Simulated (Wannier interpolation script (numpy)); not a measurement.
# Where the Berry curvature of RuN sits

RuN, cubic, space group F4̄3m (No. 216), a = 4.564 Å. PBE with spin–orbit coupling in Quantum ESPRESSO; Wannier functions on 5 × 5 × 5 k-points give the curvature at any point between. The map shows the z component of the Berry curvature of the filled states on the plane through Γ at right angles to [1 0 1], over one repeat of the reciprocal lattice. x, y and z run along the cube edges.

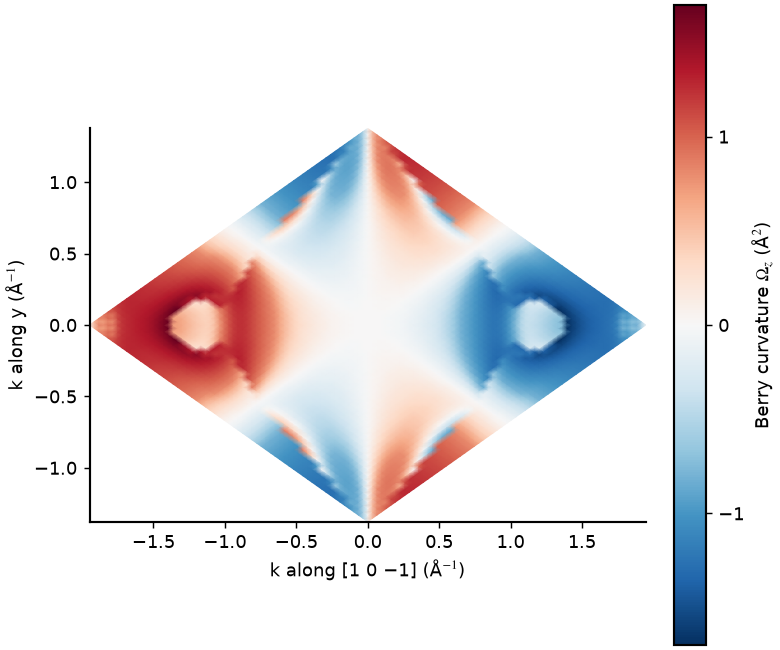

The curvature is uneven: 12 % of the points hold half of its total size. Sampled on 61 × 61 points, the values run from −9.6 to 9.6 Å², and the colour scale is logarithmic away from zero. The points lie 0.040 Å⁻¹ apart; finer structure doesn't show, so thin lines can break up into dashes, and the extremes depend on the spacing. Without magnetism the curvature is odd in k and cancels over the whole zone. It shows only where the crystal lacks a centre of inversion. The structure is taken as given: this run doesn't tell whether it is the form that the compound takes at room conditions.

Values given without a source come from calculations.

Measured cost of this study's runs, whether or not they are used above (PBE, spin-orbit, RuN, 2 atoms, cutoff 966 eV), on shared hosts:

| program | run | k-mesh | hardware | wall time |
| --- | --- | --- | --- | --- |
| Quantum ESPRESSO's pw.x | SCF | 8×8×8 | 2 MPI ranks of Arm Neoverse V2 | 23 s |
| Quantum ESPRESSO's pw.x | states at fixed density | 5×5×5 | 2 MPI ranks of Arm Neoverse V2 | 1.7 min |
| Wannier interpolation script | sums over meshes up to 120×120×120 | 5×5×5 | 2 threads of Arm Neoverse V2 | 62 s |

Each time is that of one step. Some steps read the files of earlier runs, which need not all be listed here.
